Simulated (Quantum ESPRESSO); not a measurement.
# The crystal structure of CsH

CsH (space group Fm3̄m, No. 225), a = 6.429 Å. Cell and atoms were relaxed with PBE in Quantum ESPRESSO.

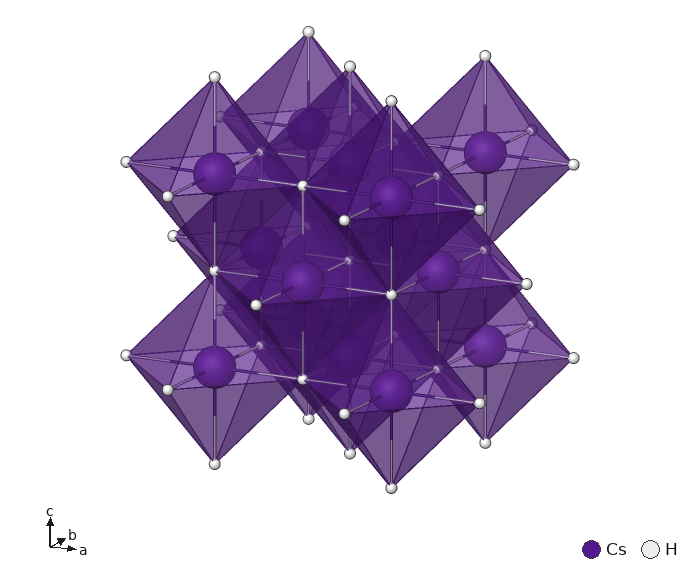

The Cs atoms sit inside the shaded polyhedra. Thin lines mark the conventional cell. Atoms beyond the cell are drawn where they complete the neighbours of those inside.

Each Cs has six H neighbours, 3.21 Å away, at the corners of a regular octahedron. The CsH₆ octahedra share edges and corners with one another. Each H is bound to six Cs. Taken together, the bonds run through the whole crystal in three dimensions.

With 4 formula units in a cell of 265.7 Å³ the density is 3.35 g/cm³. Whether CsH takes this structure at room conditions isn't tested here.

Cost of the run (Quantum ESPRESSO's pw.x, cell relaxation, PBE, spin-orbit, CsH, 2 atoms, k-mesh 6×6×6, cutoff 979.6 eV): 1.8 min of wall time on 4 MPI ranks of Arm Neoverse V1, shared host.

[This study's Quantum ESPRESSO runs used version 7.5.]
